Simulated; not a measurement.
**Single-point calculation of CuSe$_{2}$**

CuSe$_{2}$ (6 atoms in the cell), computed with DFT, PBE, plane waves, PAW, spin-polarised.

The structure derives from an entry of the Crystallography Open Database.

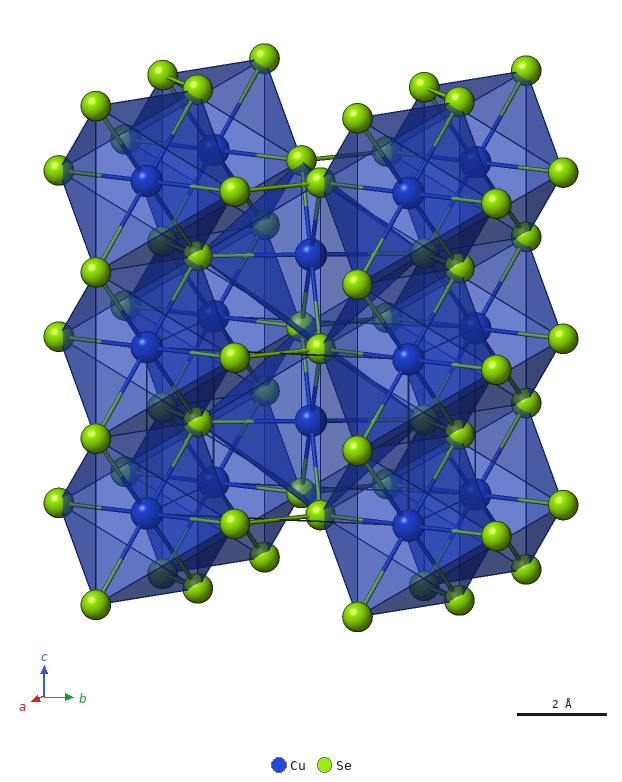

*The structure as given in the input (polyhedral view of the cell of the calculation, repeated 1 × 1 × 2, seen slightly off an axis; polyhedra are completed across the faces of the cell). An atom can appear more than once, as a periodic image.*

### Input file
```yaml
crystal:
  lattice:
    - [4.995724898196, 0.0, 6.336156487557e-33]
    - [0.0, 6.172789369338, 1.984545563974e-33]
    - [4.726697552581e-33, 1.20013805046e-33, 3.780938222281]
  atoms:
    - { symbol: Cu, position: [-8.634588575844e-20, -8.236092143149e-84, 2.886007683585e-34], spin: 2.0 }
    - { symbol: Cu, position: [0.5, 0.5, 0.5], spin: 2.0 }
    - { symbol: Se, position: [0.189609187582, 0.3844940267935, 2.179230291687e-34] }
    - { symbol: Se, position: [0.810390812418, 0.6155059732065, -1.418909157978e-34] }
    - { symbol: Se, position: [0.689609187582, 0.1155059732065, 0.5] }
    - { symbol: Se, position: [0.310390812418, 0.8844940267935, 0.5] }
basis:
  ecutwfc: 420
  ecutrho_ratio: 4
kpoints:
  mp_grid: { grid: [6, 4, 6] }
hamiltonian:
  xc: pbe
scf:
  occupations: { method: gaussian, width: 0.05 }
  convergence: { dr2_threshold: 1.0e-08 }
output:
  forces: true
  stress: true
magnetization:
  spin_polarized: true
```

Run on 4 threads of Arm Neoverse V2, 24 GiB of memory available, shared host.

Run as:
```bash
dft run input.yaml --threads 4 --pin off --max-ram 8192MiB --backend cpu --events-out ev --progress --plain --runs-dir out
```

### What the program printed
```
Warning: output.stress: scf.convergence.dr2_threshold = 1e-8 eV is looser than the 6e-10 eV advised for a printed stress (1e-10 eV for each atom of the cell: 6). What an SCF threshold leaves in a stress goes as its square root, and in the free energy as the threshold itself, and one threshold admits the most on a small cell: of the crystals measured, under no hybrid functional and no lock of the moments, on runs that ended without the residual-converged pass, on stresses that held no estimate of that error, the worst erred by over 100 MPa in a component at 1e-7 eV an atom and by under 5 at 1e-10. Set scf.convergence.dr2_threshold to 6e-10 eV or tighter. The threshold is an SCF's pass mark: one that does not reach it within its budget of iterations ends unconverged, or closes short of it on a stop that the run arms, and scf.convergence.dr2_threshold's page says what that costs each kind of run
Engine: dft, aarch64-unknown-linux-gnu
Pseudopotentials: kind: paw
Pseudopotential: Cu, paw, valence charge 19, recommended cutoff 420 eV (normal), Cu.paw
Pseudopotential: Se, paw, valence charge 16, recommended cutoff 420 eV (normal), Se.paw
Functional definition: PBE
  parameter kappa = 0.804
  parameter beta = 0.06672455060314922
  exchange = pbe_x(kappa = kappa, mu = beta*pi^2/3)
  correlation = pbe_c(beta = beta)
Crystal: 6 atoms, lattice volume = 116.595 Å³
Basis set: ecut = 420 eV, 2293 PW (Γ), exchange–correlation on 72×90×54 points (8 copies of the dense FFT grid, shifted against one another)
Bands: 64, of which v1, the nominal top of the filled ones, is band 51 counted from 1 (50 counted from 0)
Symmetry: 8 space group operations
Space group: Pnnm (ITA 58), of the structure as read, at distance tolerance 4.9e-5 Å
Magnetic group: BNS 58.393 (UNI 491), of the structure as read, at distance tolerance 4.9e-5 Å
k-points: 48 of 144
Non-local potential: Cu, projectors of the file, l = 0: 3, l = 1: 2, l = 2: 3, l = 3: 1
Non-local potential: Se, projectors of the file, l = 0: 2, l = 1: 2, l = 2: 3, l = 3: 1
PAW form: soft (Blöchl's): semilocal exchange-correlation on the pseudo side does not see the compensation charge
PAW one-centre angular grid: Cu, 590 points (default); XC on 64 Gauss nodes
PAW one-centre angular grid: Se, 590 points (default); XC on 64 Gauss nodes
Initial density: superposition of atomic densities (chi_scale 0.1, normalization cell, long waves kept (reshape's long-wave potential 0.00 eV rms))
Starting moments: Σ|m| = 4 μB on 2 of 6 sites
Initial wavefunctions: pseudopotential atomic-orbital guess
Functional: x = pbe(κ = 0.804, μ = 0.2195149727645171), c = pbe(β = 0.06672455060314922)
iter 1 solved again at ethr=2.16e-3 eV; its pass at ethr=3.10e-3 eV (dr2=2.21e0 eV) is discarded
SCF iter   1: F=—  HF=-35126.092279 eV  |F-HF|=—  |Δ(HF+E_count)|=         —  Δρ=1.21e-1 (↑1.21e-1 ↓7.88e-2)  dr2=2.22e0  dr2_m=1.03e1  M=1.050 μB ∫|m|=1.163 μB  β_m=0.30  ethr=2.16e-3  ⟨swp⟩=1.4  Hψ=27526  notcnv=0
preconditioner: auto → Kerker (q_TF=auto, 2.668 Å⁻¹)  [metal: Δε(μ)=0.020 eV  Ē_g=10.613 eV  σ=0.050 eV  W_gap=0.22  n_scr=38 (ndim 8)  ℏωp=23.3 eV  f_vac=0.009  D(μ)=3.96/eV (n_scr^D=32)]
spin=Collinear: Kerker preconditioning applied to the charge; magnetization (m = ρ↑ − ρ↓) channel mixes plain (no charge-response kernel on spin).
SCF iter   2: F=—  HF=-35126.538480 eV  |F-HF|=—  |Δ(HF+E_count)|=   4.46e-1  Δρ=8.21e-2 (↑8.21e-2 ↓8.13e-2)  dr2=8.28e-1  dr2_m=6.96e0  M=0.652 μB ∫|m|=0.762 μB  β_m=0.30  ethr=2.16e-3  ⟨swp⟩=2.0  Hψ=8712  notcnv=0
SCF iter   3: F=—  HF=-35126.812742 eV  |F-HF|=—  |Δ(HF+E_count)|=   2.74e-1  Δρ=6.51e-2 (↑6.51e-2 ↓5.47e-2)  dr2=5.31e-1  dr2_m=3.72e0  M=0.605 μB ∫|m|=0.700 μB  β_m=0.30  ethr=8.12e-4  ⟨swp⟩=2.0  Hψ=7864  notcnv=0  defer=714
SCF iter   4: F=—  HF=-35126.860903 eV  |F-HF|=—  |Δ(HF+E_count)|=   4.82e-2  Δρ=4.58e-2 (↑4.58e-2 ↓4.10e-2)  dr2=3.66e-2  dr2_m=2.01e0  M=0.572 μB ∫|m|=0.650 μB  β_m=0.30  ethr=5.20e-4  ⟨swp⟩=2.6  Hψ=8307  notcnv=0  defer=728
SCF iter   5: F=—  HF=-35126.971267 eV  |F-HF|=—  |Δ(HF+E_count)|=   1.10e-1  Δρ=3.63e-2 (↑3.17e-2 ↓3.63e-2)  dr2=2.46e-2  dr2_m=1.23e0  M=0.485 μB ∫|m|=0.550 μB  β_m=0.30  ethr=3.59e-5  ⟨swp⟩=2.4  Hψ=11153  notcnv=0  defer=724
SCF iter   6: F=—  HF=-35127.048121 eV  |F-HF|=—  |Δ(HF+E_count)|=   7.69e-2  Δρ=2.82e-2 (↑2.43e-2 ↓2.82e-2)  dr2=1.81e-2  dr2_m=7.35e-1  M=0.412 μB ∫|m|=0.468 μB  β_m=0.30  ethr=2.42e-5  ⟨swp⟩=2.0  Hψ=10789  notcnv=0  defer=718
SCF iter   7: F=—  HF=-35127.084385 eV  |F-HF|=—  |Δ(HF+E_count)|=   3.63e-2  Δρ=2.14e-2 (↑1.90e-2 ↓2.14e-2)  dr2=8.89e-3  dr2_m=4.36e-1  M=0.349 μB ∫|m|=0.398 μB  β_m=0.30  ethr=1.77e-5  ⟨swp⟩=1.5  Hψ=6100  notcnv=0  defer=718
SCF iter   8: F=—  HF=-35127.107566 eV  |F-HF|=—  |Δ(HF+E_count)|=   2.32e-2  Δρ=1.68e-2 (↑1.68e-2 ↓1.40e-2)  dr2=6.07e-3  dr2_m=2.54e-1  M=0.301 μB ∫|m|=0.343 μB  β_m=0.30  ethr=8.72e-6  ⟨swp⟩=2.0  Hψ=10013  notcnv=0  defer=718
Mixer restart at iter 8: flushing history
spin-set hold released at iteration 8 (site moments contracting): the magnetisation degrees of freedom join the quasi-Newton model from the next iteration; the mixer history was flushed
SCF iter   9: F=—  HF=-35127.121164 eV  |F-HF|=—  |Δ(HF+E_count)|=   1.36e-2  Δρ=1.25e-2 (↑1.25e-2 ↓1.20e-2)  dr2=3.53e-4  dr2_m=1.60e-1  M=0.245 μB ∫|m|=0.283 μB  β_m=0.60  ethr=5.96e-6  ⟨swp⟩=2.0  Hψ=8649  notcnv=0  defer=722
SCF iter  10: F=—  HF=-35127.165923 eV  |F-HF|=—  |Δ(HF+E_count)|=   4.48e-2  Δρ=7.06e-3 (↑7.06e-3 ↓4.51e-3)  dr2=9.75e-2  dr2_m=2.04e-3  M=0.063 μB ∫|m|=0.078 μB  β_m=0.46  ethr=3.46e-7  ⟨swp⟩=3.5  Hψ=13566  notcnv=0  defer=722
SCF iter  11: F=—  HF=-35127.145754 eV  |F-HF|=—  |Δ(HF+E_count)|=   2.02e-2  Δρ=7.33e-4 (↑7.33e-4 ↓5.19e-4)  dr2=5.32e-4  dr2_m=2.42e-4  M=0.034 μB ∫|m|=0.046 μB  β_m=0.55  ethr=3.46e-7  ⟨swp⟩=3.0  Hψ=13350  notcnv=0  defer=717
SCF iter  12: F=—  HF=-35127.146105 eV  |F-HF|=—  |Δ(HF+E_count)|=   3.51e-4  Δρ=4.60e-4 (↑3.35e-4 ↓4.60e-4)  dr2=2.18e-4  dr2_m=1.05e-4  M=0.024 μB ∫|m|=0.032 μB  β_m=0.78  ethr=3.46e-7  ⟨swp⟩=2.1  Hψ=7702  notcnv=0  defer=717
SCF iter  13: F=—  HF=-35127.146301 eV  |F-HF|=—  |Δ(HF+E_count)|=   1.96e-4  Δρ=6.80e-5 (↑5.92e-5 ↓6.80e-5)  dr2=1.39e-5  dr2_m=1.58e-6  M=0.003 μB ∫|m|=0.004 μB  β_m=0.73  ethr=2.14e-7  ⟨swp⟩=2.0  Hψ=7628  notcnv=0  defer=717
SCF iter  14: F=—  HF=-35127.146302 eV  |F-HF|=—  |Δ(HF+E_count)|=   1.80e-6  Δρ=3.96e-5 (↑3.96e-5 ↓3.56e-5)  dr2=2.83e-6  dr2_m=5.11e-7  M=0.001 μB ∫|m|=0.002 μB  β_m=0.86  ethr=1.36e-8  ⟨swp⟩=2.0  Hψ=9546  notcnv=0  defer=717
SCF iter  15: F=—  HF=-35127.146302 eV  |F-HF|=—  |Δ(HF+E_count)|=   6.29e-7  Δρ=4.58e-5 (↑4.58e-5 ↓3.27e-5)  dr2=4.33e-6  dr2_m=1.62e-7  M=0.001 μB ∫|m|=0.001 μB  β_m=0.88  ethr=2.77e-9  ⟨swp⟩=2.0  Hψ=9544  notcnv=0  defer=717
SCF iter  16: F=—  HF=-35127.146301 eV  |F-HF|=—  |Δ(HF+E_count)|=   4.93e-7  Δρ=5.03e-6 (↑5.03e-6 ↓3.26e-6)  dr2=1.12e-7  dr2_m=3.85e-9  M=-0.000 μB ∫|m|=0.000 μB  β_m=0.94  ethr=2.77e-9  ⟨swp⟩=2.5  Hψ=8791  notcnv=0  defer=717
SCF iter  17: F=—  HF=-35127.146301 eV  |F-HF|=—  |Δ(HF+E_count)|=   3.98e-8  Δρ=2.32e-6 (↑1.48e-6 ↓2.32e-6)  dr2=2.60e-8  dr2_m=6.13e-10  M=-0.000 μB ∫|m|=0.000 μB  β_m=0.97  ethr=1.09e-10  ⟨swp⟩=2.0  Hψ=7325  notcnv=0  defer=717
SCF iter  18: F=—  HF=-35127.146301 eV  |F-HF|=—  |Δ(HF+E_count)|=   6.20e-9  Δρ=7.08e-7 (↑7.08e-7 ↓6.74e-7)  dr2=1.76e-9  dr2_m=1.36e-10  M=-0.000 μB ∫|m|=0.000 μB  β_m=0.99  ethr=9.80e-12  ⟨swp⟩=3.3  Hψ=16504  notcnv=0
SCF iter  19: F=-35127.146301 eV  HF=-35127.146301 eV  |F-HF|=2.91e-11  |Δ(HF+E_count)|=  9.53e-10  Δρ=1.16e-7 (↑1.03e-7 ↓1.16e-7)  dr2=3.34e-11  dr2_m=5.54e-12  M=-0.000 μB ∫|m|=0.000 μB  ethr=1.73e-12  ⟨swp⟩=3.0  Hψ=16111  notcnv=0
SCF 1 converged in 19 iterations: F = -35127.146301 eV  dr2 = 3.34e-11
  greatest PAW one-centre occupation: 1.000 electrons in one spin orbital (limit 2), on the Cu atom at site 1 (counted from 0), in its partial waves of l = 0
```

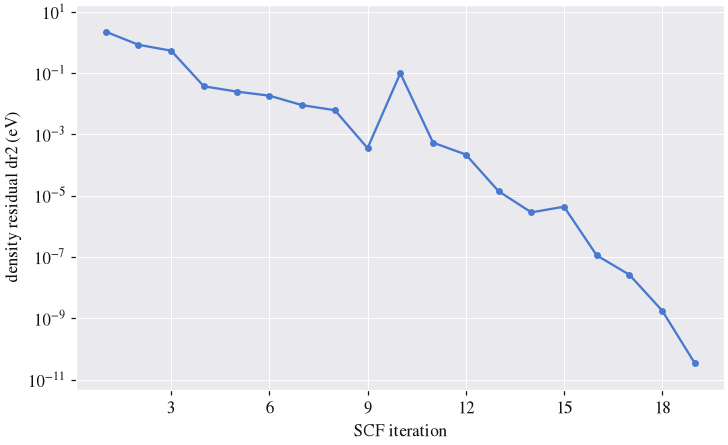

*Convergence of the self-consistent field: density residual dr2 against the SCF iteration.*

The residual comes down, with one marked jump up, by a factor of about 300, at step 10.

```
WARN: the starting moments were not kept: the SCF closed with an absolute magnetisation of 5.9e-6 μB, where they sum to 4 μB in size (2 sites). That is at most 0.1 of that sum. Measured as dr2_m measures the in/out step, that magnetisation stands 3.7e-12 eV from none, at or under the dr2_threshold of 1.0e-8 eV: it is no larger than a step whose dr2_m would equal this threshold. The system may hold no moment; this SCF shows only that its start led to no more than that. To try another start: raise the starting moments (crystal.atoms[].spin, magnetization.per_species, magnetization.initial_magnetization, or on a non-collinear deck that types none of these the spinor_matrix: blocks that start its atoms; where the total moment is fixed, keep their sum and leave initial_magnetization as it is; typed ones take the place of any that the run laid by itself, positive ones on a crystal's lanthanoids without a Hubbard term where scf.initial_density.shell_occupations: [] is typed) or, if the notice of its spin-set hold's release reads "site moments contracting" or "site moments show no strong build", lengthen the hold (scf.mixing.spin_hold: { on: { confirm: 4 } }). Each may lead to a state that holds a moment. A second SCF, from the converged charge density, with the starting moments and any scf.initial_density.shell_occupations laid on it anew, would have followed, and was not run: the deck does not ask for one (magnetization.retry_lost_moments is false, the default). To let it run, set magnetization.retry_lost_moments: true and run the deck again, where that key's refused combinations let it; where memory then withholds it, that run's warning says so.
SCF converged after 19 iterations
Magnetization: -0.0000 μB (51.0000 up, 51.0000 down)
Absolute magnetization: 0.0000 μB (∫|ρ↑−ρ↓|, with the PAW one-centre terms)
Spin contamination: 0.0000 ħ² per cell (⟨S²⟩ above its minimum at these occupations)
Per-site moments (μB) at R_I (Å): [(-4.451108474589313e-7, 1.0505945323792896), (-4.4511084803523345e-7, 1.0505945323792896), (-5.86870944000827e-7, 0.9781088434216381), (-5.868709442647831e-7, 0.9781088434216381), (-5.868709443249076e-7, 0.9781088434216381), (-5.868709443997406e-7, 0.9781088434216381)]
Free energy (F): -35127.146301 eV
Harris-Foulkes:  -35127.146301 eV  (|F-HF|=2.91e-11)
Internal energy: -35127.141941 eV  (E = F + TS)
E sigma→0 (E₀):  -35127.144121 eV
Entropy (-TS):   -0.004360 eV (-0.727 meV/atom)
Fermi energy:    10.817869 eV
--- Per-component energies (eV) ---
  E_band       = -2343.445710
  E_kinetic    = 1070.033965
  E_local      = -19042.488233  (includes V_loc(G=0)·N_el)
  E_nonlocal   = -1590.012389
  E_hartree    = 8942.542634
  E_xc         = -593.499794
  E_vxc        = -620.731477  (∫ρ·V_xc dr)
  E_paw        = -10980.421145  (= ΣΔE_a)
  E_vpaw       = -45.331126  (= ΣTr[D̂ρ^β])
  E_aug_tail   = -0.001861  (compensation charges beyond the density's cutoff)
  E_ewald      = -12933.295118
  E_smearing   = -0.004360  (= −TS)
  E_closure    = -0.000000  (closes the sum)
  Σ components = -35127.146301   (vs F -35127.146301, Δ=0.00e0)
--- Forces (eV/Å), atoms counted from 1 ---
  atom   1  Cu    -0.00000000    -0.00000000     0.00000000
  atom   2  Cu     0.00000000     0.00000000     0.00000000
  atom   3  Se     0.01440884     0.00409872     0.00000000
  atom   4  Se    -0.01440884    -0.00409872    -0.00000000
  atom   5  Se     0.01440884    -0.00409872     0.00000000
  atom   6  Se    -0.01440884     0.00409872    -0.00000000
  max |Σ_I F_I| component: 4.34e-18 eV/Å
--- Stress (GPa, compression-positive) ---
        2.033254      -0.000000      -0.000000
       -0.000000       2.153347      -0.000000
       -0.000000      -0.000000       1.934651
  P = ⅓ Tr σ = 2.0404 GPa (20.404 kbar)
```

### Summary

```tsv
quantity	value
outcome	converged
space group (tolerance 0.01 Å)	Pnnm (58)
electrons treated	102
free energy	−35127.1463 eV
Fermi energy	10.818 eV
net moment of the cell	0.00 μB
integrated absolute moment	0.00 μB
pressure	2.04 GPa
largest force (length of the vector)	0.015 eV/Å
wall time	18 s (CPU time 70 s)
peak memory	0.8 GiB
```

### Notes

Settings chosen away from the usual ones: scf.convergence.dr2_threshold = 1e-08. The program warns: some starting moments were not kept; the SCF threshold is looser than advised for the printed stress.
